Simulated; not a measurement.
# Simulated emission lines of 1T-CdCl₂ bilayer

1T-CdCl₂ bilayer; a = 3.850 Å in the plane. Computed with PBEsol (a plane-wave cutoff of 420 eV and 12 × 12 × 1 k-points). Each emission line was made from the density of states around the emitting atom, broadened by 0.5 eV (Gaussian, full width), by the core hole's lifetime and by 0.03 eV more for each eV of depth, for the lifetime of the hole that is left in the band, without transition matrix elements; energies count from the valence-band top, not from the core level.

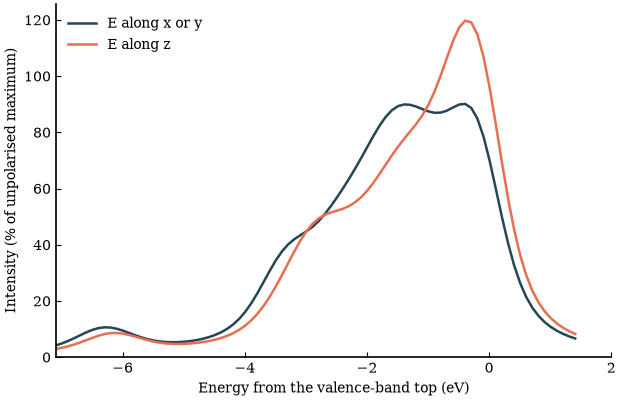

Peaks of over 60 % of a curve's maximum lie at −1.4 and −0.4 eV with E along x or y; −0.4 eV with E along z. The Cl K-beta line shows p states of Cl, and light polarised along an axis picks the p orbitals that point along it. The difference between the curves is the anisotropy of these orbitals in the crystal.

Measured cost: 14 s on 4 threads of Arm Neoverse V1, shared host (SCF, states at listed k-points, fields at the nuclei and DOS, PBEsol, CdCl2, 6 atoms, k-mesh 12×12×1, cutoff 420 eV).
